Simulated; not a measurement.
# CoHO (singlet): inputs that go wrong at a displaced geometry (v2)

2 inputs are run for CoHO (singlet) as typed; the log has to tell whether the result can be used and what must change.

The runs use an electronic-structure code, Gaussian basis; the settings change from run to run.

28 further runs of the same task are left out: 2 for a known fault of the program, 16 that didn't finish, 10 set aside as unsound or not needed.

### Step 1. What is computed

The geometry is a PBE0/def2-TZVP stationary point (not a proven minimum) with its atoms shifted at random (size 0.100 Å).

3 atoms, charge 0, spin multiplicity 1.

Atoms are counted from 1 here; the program's logs count them from 0.

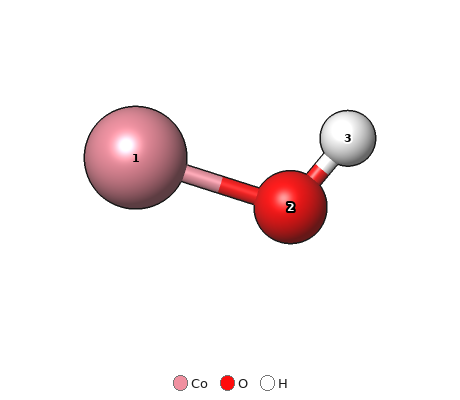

The structure; cobalt pink, oxygen red, hydrogen white; atoms are numbered from 1 in the order of the file.

Geometry (Å):

```xyz
3
CoHO
Co    0.0359    0.0147    0.3866
O    -0.1290   -0.1009   -1.3145
H    -0.0523    0.7396   -1.7355
```

### Step 2. Attempt 1

Input file in.yaml:

```yaml
crystal:
  periodic: [false, false, false]
  atoms:
    - {symbol: Co, position_ang: [0.035908, 0.014733, 0.386558]}
    - {symbol: O, position_ang: [-0.128967, -0.100859, -1.314538]}
    - {symbol: H, position_ang: [-0.052346, 0.739568, -1.735521]}
basis:
  gaussian: {orbitals: def2-SVP}
correlation: {active_space: {window: {electrons: 40, orbitals: 30}}}
```

Started as:

```sh
$ dft run in.yaml --threads 1 --pin off --events-out ev --progress --plain --max-ram 2393MiB
```

Log:

```text
Functional definition: HF
  name "HF"
  cite "Fock, Z. Phys. 61, 126 (1930) doi:10.1007/BF01340294"
  parent pbe
  exchange = exact_x
  correlation = 0
513 factors; integrals over basis functions are off by at most 6.6e-4 eV
mean field evaluation 1: about -39622.2792 eV, gradient 6.4e1 eV
mean field evaluation 2: about -39622.3789 eV, gradient 6.5e1 eV
mean field evaluation 4: about -39629.9346 eV, gradient 6.4e0 eV
mean field evaluation 8: about -39630.2112 eV, gradient 1.1e0 eV
mean field evaluation 16: about -39630.2233 eV, gradient 4.9e-3 eV
mean field evaluation 32: about -39630.2459 eV, gradient 1.1e-1 eV
mean field evaluation 64: about -39630.4723 eV, gradient 1.8e-3 eV
mean field evaluation 96: about -39630.4697 eV, gradient 2.0e-2 eV
mean field evaluation 128: about -39630.4676 eV, gradient 2.0e0 eV
mean field evaluation 160: about -39630.4701 eV, gradient 1.4e-2 eV
mean field evaluation 192: about -39630.3707 eV, gradient 1.3e1 eV
mean field evaluation 224: about -39630.3629 eV, gradient 7.6e0 eV
mean field evaluation 256: about -39630.2936 eV, gradient 5.4e-1 eV
mean field evaluation 288: about -39630.2233 eV, gradient 1.3e-5 eV
mean field evaluation 320: about -39630.2947 eV, gradient 1.2e-6 eV
mean field -39630.47229416 eV, -1456.3929943113 hartree, gradient 4.7e-6 eV, S^2 0.000000; 19 other end points of the search recorded, 0 dependent functions left out
reference -39630.47229416 eV, -1456.3929943113 hartree; 18, 18 occupied and 32, 32 virtual orbitals, 513 factors
Error: 40 electrons in 30 orbitals form no window around the highest filled level of the reference
```

Wall time 4.3 s (1 thread of Arm Neoverse V2, shared host).

Diagnosis: The run stopped with an error. The active window can't be built from these electrons and orbitals. Fix: choose counts that fit the spin, the electrons and the basis.

### Step 3. Attempt 2

Input file in.yaml:

```yaml
crystal:
  periodic: [false, false, false]
  atoms:
    - {symbol: Co, position_ang: [0.035908, 0.014733, 0.386558]}
    - {symbol: O, position_ang: [-0.128967, -0.100859, -1.314538]}
    - {symbol: H, position_ang: [-0.052346, 0.739568, -1.735521]}
basis:
  gaussian: {orbitals: STO-3G}
correlation: {active_space: {window: {electrons: 0, orbitals: 1}}}
accuracy: high
```

Launched as before.

Log:

```text
Functional definition: HF
  name "HF"
  cite "Fock, Z. Phys. 61, 126 (1930) doi:10.1007/BF01340294"
  parent pbe
  exchange = exact_x
  correlation = 0
329 factors; integrals over basis functions are off by at most 3.6e-9 eV
mean field evaluation 1: about -38977.8308 eV, gradient 1.8e2 eV
mean field evaluation 2: about -38982.2222 eV, gradient 1.8e2 eV
mean field evaluation 4: about -39156.9687 eV, gradient 6.5e1 eV
mean field evaluation 8: about -39156.9687 eV, gradient 6.5e1 eV
mean field evaluation 16: about -39202.0395 eV, gradient 1.6e-1 eV
mean field evaluation 32: about -39202.0656 eV, gradient 2.3e-1 eV
mean field evaluation 64: about -39202.0422 eV, gradient 7.4e-2 eV
mean field evaluation 96: about -39202.0618 eV, gradient 2.3e-6 eV
mean field evaluation 128: about -39202.0618 eV, gradient 1.6e-8 eV
mean field evaluation 160: about -39202.1012 eV, gradient 2.1e-1 eV
mean field evaluation 192: about -39202.1016 eV, gradient 4.5e-2 eV
mean field evaluation 224: about -39201.9557 eV, gradient 2.1e0 eV
mean field evaluation 256: about -39202.0618 eV, gradient 2.8e-2 eV
mean field evaluation 288: about -39202.0618 eV, gradient 6.1e-4 eV
mean field evaluation 320: about -39202.1032 eV, gradient 1.3e-2 eV
mean field evaluation 352: about -39191.0399 eV, gradient 1.8e1 eV
mean field evaluation 384: about -39201.0808 eV, gradient 3.2e0 eV
mean field evaluation 416: about -39202.0402 eV, gradient 8.9e-3 eV
mean field evaluation 448: about -39202.1038 eV, gradient 4.5e-1 eV
mean field evaluation 480: about -39201.7001 eV, gradient 3.9e0 eV
mean field evaluation 512: about -39199.5899 eV, gradient 1.2e0 eV
mean field -39202.10332243 eV, -1440.6507249592 hartree, gradient 1.5e-8 eV, S^2 0.000000; 18 other end points of the search recorded, 0 dependent functions left out
reference -39202.10332243 eV, -1440.6507249592 hartree; 18, 18 occupied and 6, 6 virtual orbitals, 329 factors
state -39202.10332243 eV, -1440.6507249592 hartree
WARN: a failure stopped the search among other active orbitals (see `irrep_search_failure`), so a lower minimum may lie there
Total energy: -39202.10332243 eV, -1440.6507249592 hartree
```

Wall time 2.1 s (1 thread of Arm Neoverse V2, shared host).

The program accepted this input and the run converged. From the report: 1 determinant; active occupations 0.00. With so small a space the active step adds no correlation: the energy is the mean field's. The report marks this result as in doubt.

### Step 4. Summary

| attempt | level | ended | cause | time |
| --- | --- | --- | --- | --- |
| 1 | CASSCF(40,30)/def2-SVP | stopped by an error | the active window can't be built from these electrons and orbitals | 4.3 s |
| 2 | CASSCF(0,1)/STO-3G | converged |  | 2.1 s |

1 stopped by an error, 1 converged.
